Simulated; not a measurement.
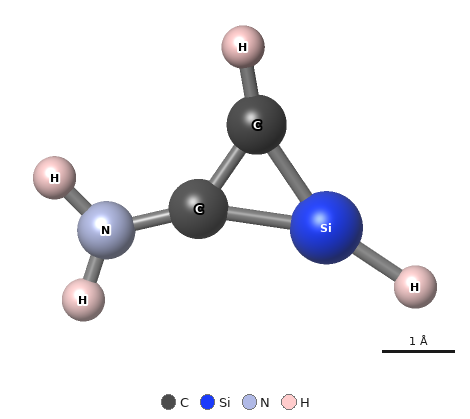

**Figure 1.** The structure as given in the input (ball-and-stick view, seen on its broad side). Bond lengths as drawn: C–C 1.43 Å, C–H 1.10 Å, C–N 1.32 Å, C–Si 1.74 to 1.80 Å, H–N 1.02 to 1.03 Å and H–Si 1.49 Å.

Geometry relaxation, with input and output: C₂H₄NSi (charge +1)

- system: C₂H₄NSi, charge +1
- method: RKS PBE0-D4/def2-TZVP

Figures and captions count atoms from 1; the log counts them from 0 in places.

The input
```yaml
crystal:
  periodic: [false, false, false]
  atoms:
    - {symbol: C, position_ang: [-0.595070, 0.193585, 0.006388]}
    - {symbol: Si, position_ang: [1.038076, 0.751869, -0.171115]}
    - {symbol: C, position_ang: [0.343563, -0.878074, 0.117323]}
    - {symbol: N, position_ang: [0.313472, -2.177880, 0.317815]}
    - {symbol: H, position_ang: [-1.691128, 0.290130, 0.053600]}
    - {symbol: H, position_ang: [1.175302, -2.729743, 0.353308]}
    - {symbol: H, position_ang: [2.145981, 1.724470, -0.381989]}
    - {symbol: H, position_ang: [-0.573761, -2.678827, 0.445167]}
basis:
  gaussian: {orbitals: def2-TZVP}
total_charge: 1
hamiltonian: {xc: pbe0, dispersion: d4}
relax: {f_tol: 0.005, max_steps: 200}
```

Launched with:
```bash
dft run in.yaml --threads 2 --pin off --events-out ev --progress --plain --max-ram 4352MiB
```

Output
```
Functional definition: PBE0
  name "PBE0"
  cite "Adamo & Barone, J. Chem. Phys. 110, 6158 (1999) doi:10.1063/1.478522"
  cite "Perdew, Burke & Ernzerhof, Phys. Rev. Lett. 77, 3865 (1996) doi:10.1103/PhysRevLett.77.3865"
  parent pbe
  parameter a = 0.25
  parameter kappa = 0.804
  parameter beta = 0.06672455060314922
  exchange = (1 - a)*pbe_x(kappa = kappa, mu = beta*pi^2/3) + a*exact_x
  correlation = pbe_c(beta = beta)
959 factors; their error is unknown
mean field evaluation 1: about -11472.5341 eV, gradient 8.8e1 eV
mean field evaluation 2: about -11386.9107 eV, gradient 1.8e2 eV
mean field evaluation 4: about -11490.7111 eV, gradient 1.2e1 eV
mean field evaluation 8: about -11491.1206 eV, gradient 7.6e-2 eV
mean field evaluation 16: about -11491.1557 eV, gradient 1.0e-4 eV
mean field -11491.15565609 eV, -422.2921813762 hartree, gradient 2.4e-5 eV, S^2 0.000000; 0 other end points of the search recorded, 0 dependent functions left out
the calculation of the forces begins
reference -11491.15568402 eV, -422.2921824026 hartree; 18, 18 occupied and 136, 136 virtual orbitals, 959 factors
relax step   1: F+E_penalty+E_count = -11491.27263596 eV  Δ(F+E_penalty+E_count) = +0.000e0 eV  max|allowed force component| = 7.625e-1 eV/Å  Δτ_max = 0.0000 Å  (30 SCF iters, accepted)
these checks for a lower state are left out or cut short: starts, cluster_reference, orbital_swaps, neighbouring_geometries, increment
959 factors; their error is unknown
mean field -11491.19990453 eV, -422.2938074764 hartree, gradient 1.5e-5 eV, S^2 0.000000; 0 other end points of the search recorded, 0 dependent functions left out
the calculation of the forces begins
reference -11491.19993230 eV, -422.2938084969 hartree; 18, 18 occupied and 136, 136 virtual orbitals, 959 factors
relax step   2: F+E_penalty+E_count = -11491.31745338 eV  Δ(F+E_penalty+E_count) = -4.482e-2 eV  max|allowed force component| = 4.589e-1 eV/Å  Δτ_max = 0.0256 Å  (33 SCF iters, accepted)
these checks for a lower state are left out or cut short: starts, cluster_reference, orbital_swaps, neighbouring_geometries, increment
959 factors; their error is unknown
mean field evaluation 32: about -11491.2079 eV, gradient 1.4e-5 eV
mean field -11491.20787424 eV, -422.2941003577 hartree, gradient 1.4e-5 eV, S^2 0.000000; 0 other end points of the search recorded, 0 dependent functions left out
the calculation of the forces begins
reference -11491.20790191 eV, -422.2941013749 hartree; 18, 18 occupied and 136, 136 virtual orbitals, 959 factors
relax step   3: F+E_penalty+E_count = -11491.32575830 eV  Δ(F+E_penalty+E_count) = -8.305e-3 eV  max|allowed force component| = 4.931e-2 eV/Å  Δτ_max = 0.0168 Å  (33 SCF iters, accepted)
these checks for a lower state are left out or cut short: starts, cluster_reference, orbital_swaps, neighbouring_geometries, increment
959 factors; their error is unknown
mean field -11491.20799915 eV, -422.2941049483 hartree, gradient 1.5e-5 eV, S^2 0.000000; 0 other end points of the search recorded, 0 dependent functions left out
the calculation of the forces begins
reference -11491.20802683 eV, -422.2941059653 hartree; 18, 18 occupied and 136, 136 virtual orbitals, 959 factors
relax step   4: F+E_penalty+E_count = -11491.32587920 eV  Δ(F+E_penalty+E_count) = -1.209e-4 eV  max|allowed force component| = 3.473e-2 eV/Å  Δτ_max = 0.0027 Å  (34 SCF iters, accepted)
these checks for a lower state are left out or cut short: starts, cluster_reference, orbital_swaps, neighbouring_geometries, increment
959 factors; their error is unknown
mean field -11491.20809240 eV, -422.2941083751 hartree, gradient 1.5e-5 eV, S^2 0.000000; 0 other end points of the search recorded, 0 dependent functions left out
the calculation of the forces begins
reference -11491.20812006 eV, -422.2941093917 hartree; 18, 18 occupied and 136, 136 virtual orbitals, 959 factors
relax step   5: F+E_penalty+E_count = -11491.32597511 eV  Δ(F+E_penalty+E_count) = -9.592e-5 eV  max|allowed force component| = 6.764e-3 eV/Å  Δτ_max = 0.0059 Å  (34 SCF iters, accepted)
these checks for a lower state are left out or cut short: starts, cluster_reference, orbital_swaps, neighbouring_geometries, increment
959 factors; their error is unknown
mean field -11491.20809228 eV, -422.2941083707 hartree, gradient 1.5e-5 eV, S^2 0.000000; 0 other end points of the search recorded, 0 dependent functions left out
the calculation of the forces begins
reference -11491.20811994 eV, -422.2941093873 hartree; 18, 18 occupied and 136, 136 virtual orbitals, 959 factors
relax step   6: F+E_penalty+E_count = -11491.32597723 eV  Δ(F+E_penalty+E_count) = -2.120e-6 eV  max|allowed force component| = 1.058e-3 eV/Å  Δτ_max = 0.0006 Å  (33 SCF iters, accepted)
959 factors; their error is unknown
mean field evaluation 64: about -11490.8309 eV, gradient 1.1e1 eV
```

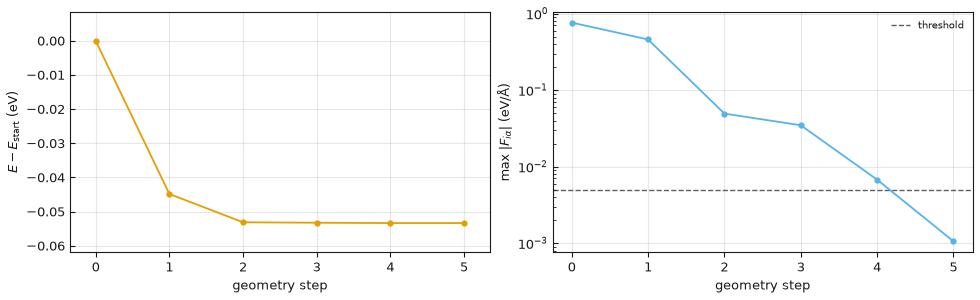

**Figure 2.** Progress of the relaxation, step by step (the first geometry is step 0 here and step 1 in the log).

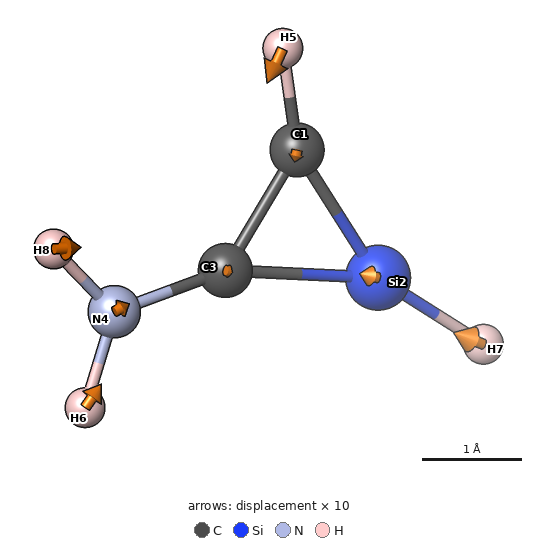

**Figure 3.** The starting structure with the displacements as orange arrows, magnified 10 times (ball-and-stick view, seen at a tilt). The two geometries are laid on each other by the best rigid fit. The energy falls by 0.053 eV in 5 geometry steps. Largest force component: 0.76 eV/Å at the start, 0.0011 eV/Å at the end. The largest move after the best rigid fit is that of H5, 0.040 Å. Largest moves by element: H 0.040 Å, Si 0.024 Å, N 0.020 Å, C 0.014 Å. Among the contacts that change: Si2–C3 1.795 → 1.762 Å, C1–Si2 1.735 → 1.707 Å, C1–H5 1.101 → 1.082 Å, Si2–H7 1.489 → 1.473 Å. (Atoms are counted from 1 in the order of the input.)

```
mean field -11491.20809228 eV, -422.2941083707 hartree, gradient 1.5e-5 eV, S^2 0.000000; 1 other end points of the search recorded, 0 dependent functions left out
the calculation of the forces begins
reference -11491.20811994 eV, -422.2941093873 hartree; 18, 18 occupied and 136, 136 virtual orbitals, 959 factors
Total energy: -11491.32600489 eV, -422.2984415793 hartree
Atom 0 at    -0.582807     0.187455     0.006808 Å, force     0.000934    -0.000003    -0.000062 eV/Å
Atom 1 at     1.025864     0.731955    -0.167278 Å, force    -0.000399    -0.000765     0.000129 eV/Å
Atom 2 at     0.348706    -0.869918     0.115901 Å, force    -0.000663    -0.000352     0.000115 eV/Å
Atom 3 at     0.311428    -2.158616     0.315065 Å, force     0.000822     0.001058    -0.000206 eV/Å
Atom 4 at    -1.660927     0.263492     0.056054 Å, force     0.000043     0.000100    -0.000026 eV/Å
Atom 5 at     1.156995    -2.705378     0.350952 Å, force    -0.000151    -0.000537     0.000066 eV/Å
Atom 6 at     2.120996     1.694035    -0.376227 Å, force    -0.000327     0.000329    -0.000022 eV/Å
Atom 7 at    -0.563820    -2.647495     0.439223 Å, force    -0.000260     0.000170     0.000006 eV/Å
Dipole moment:     0.243279     0.003177    -0.014218 e Å
```

Trajectory as extended XYZ (Å, eV, eV/Å), 6 frames, from step=1 to step=6
```
8
Properties=species:S:1:pos:R:3:forces:R:3 step=1 energy=-11491.27264
C    -0.5951    0.1936    0.0064    0.4362  -0.1115  -0.0067
Si    1.0381    0.7519   -0.1711   -0.7625  -0.7183   0.1532
C     0.3436   -0.8781    0.1173   -0.0758   0.3821  -0.0548
N     0.3135   -2.1779    0.3178   -0.0355  -0.0220   0.0061
H    -1.6911    0.2901    0.0536    0.6426  -0.0950  -0.0219
H     1.1753   -2.7297    0.3533   -0.5989   0.4042  -0.0274
H     2.1460    1.7245   -0.3820   -0.2181  -0.1943   0.0415
H    -0.5738   -2.6788    0.4452    0.6121   0.3548  -0.0900
8
Properties=species:S:1:pos:R:3:forces:R:3 step=2 energy=-11491.31745
C    -0.5893    0.1872    0.0072    0.3306   0.0235  -0.0222
Si    1.0313    0.7402   -0.1689   -0.4588  -0.4292   0.0916
C     0.3438   -0.8755    0.1169    0.0367   0.3518  -0.0556
N     0.3125   -2.1663    0.3162   -0.0311  -0.0337   0.0070
H    -1.6715    0.2780    0.0545    0.1724  -0.0468  -0.0027
H     1.1636   -2.7117    0.3516   -0.1491   0.0995  -0.0069
H     2.1305    1.7043   -0.3783   -0.0596  -0.0529   0.0114
H    -0.5645   -2.6606    0.4413    0.1589   0.0878  -0.0224
8
Properties=species:S:1:pos:R:3:forces:R:3 step=3 energy=-11491.32576
C    -0.5841    0.1863    0.0070   -0.0349   0.0493  -0.0056
Si    1.0242    0.7307   -0.1670    0.0191  -0.0050  -0.0002
C     0.3457   -0.8710    0.1162    0.0430   0.0030  -0.0031
N     0.3127   -2.1595    0.3151   -0.0229  -0.0164   0.0038
H    -1.6614    0.2724    0.0547   -0.0078  -0.0285   0.0049
H     1.1599   -2.7035    0.3504    0.0027  -0.0015   0.0003
H     2.1205    1.6911   -0.3757    0.0020   0.0031  -0.0007
H    -0.5610   -2.6510    0.4398   -0.0012  -0.0040   0.0005
8
Properties=species:S:1:pos:R:3:forces:R:3 step=4 energy=-11491.32588
C    -0.5841    0.1867    0.0070   -0.0066   0.0347  -0.0050
Si    1.0248    0.7311   -0.1671   -0.0002  -0.0073   0.0012
C     0.3465   -0.8706    0.1161    0.0236  -0.0044  -0.0006
N     0.3123   -2.1593    0.3151   -0.0143  -0.0013   0.0010
H    -1.6616    0.2698    0.0551   -0.0040  -0.0199   0.0033
H     1.1591   -2.7040    0.3506    0.0028  -0.0017   0.0001
H     2.1210    1.6919   -0.3759    0.0005   0.0018  -0.0003
H    -0.5617   -2.6502    0.4395   -0.0018  -0.0019   0.0004
8
Properties=species:S:1:pos:R:3:forces:R:3 step=5 energy=-11491.32597
C    -0.5831    0.1875    0.0068    0.0038   0.0035  -0.0007
Si    1.0258    0.7320   -0.1673   -0.0039  -0.0025   0.0006
C     0.3485   -0.8698    0.1159   -0.0008  -0.0068   0.0010
N     0.3115   -2.1587    0.3151    0.0022   0.0058  -0.0010
H    -1.6612    0.2640    0.0560    0.0012  -0.0013   0.0001
H     1.1573   -2.7051    0.3509   -0.0014  -0.0004   0.0002
H     2.1213    1.6936   -0.3762   -0.0009   0.0005   0.0000
H    -0.5636   -2.6479    0.4393   -0.0002   0.0010  -0.0001
8
Properties=species:S:1:pos:R:3:forces:R:3 step=6 energy=-11491.32598
C    -0.5828    0.1875    0.0068    0.0009   0.0000  -0.0001
Si    1.0259    0.7320   -0.1673   -0.0004  -0.0008   0.0001
C     0.3487   -0.8699    0.1159   -0.0007  -0.0004   0.0001
N     0.3114   -2.1586    0.3151    0.0008   0.0011  -0.0002
H    -1.6609    0.2635    0.0561    0.0000   0.0001   0.0000
H     1.1570   -2.7054    0.3510   -0.0002  -0.0005   0.0001
H     2.1210    1.6940   -0.3762   -0.0003   0.0003   0.0000
H    -0.5638   -2.6475    0.4392   -0.0003   0.0002   0.0000
```

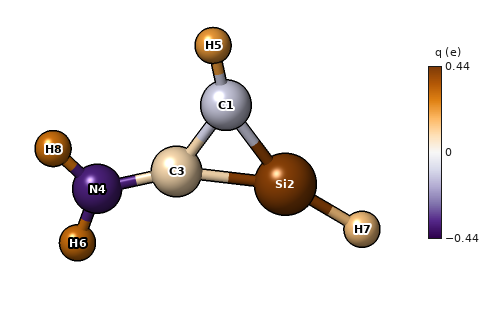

**Figure 4.** Mulliken charges, as the colour of each atom (ball-and-stick view, seen at a tilt; atoms are numbered from 1 in the order of the input). By element: C −0.11 to +0.09, Si +0.42, N −0.36 and H +0.14 to +0.30 e.

Key numbers

```tsv
quantity	value
outcome	converged
total energy	−11491.3260 eV
mean-field energy	−11491.2081 eV
dispersion energy	−0.1179 eV
SCF solution under orbital rotations	stable
largest force (length of the vector) at the end	0.001 eV/Å
hardware	2 threads of Intel Xeon @ 2.50GHz, 11 GiB of memory available, shared host
wall time	38 s (CPU time 71 s)
peak memory	0.32 GiB
```
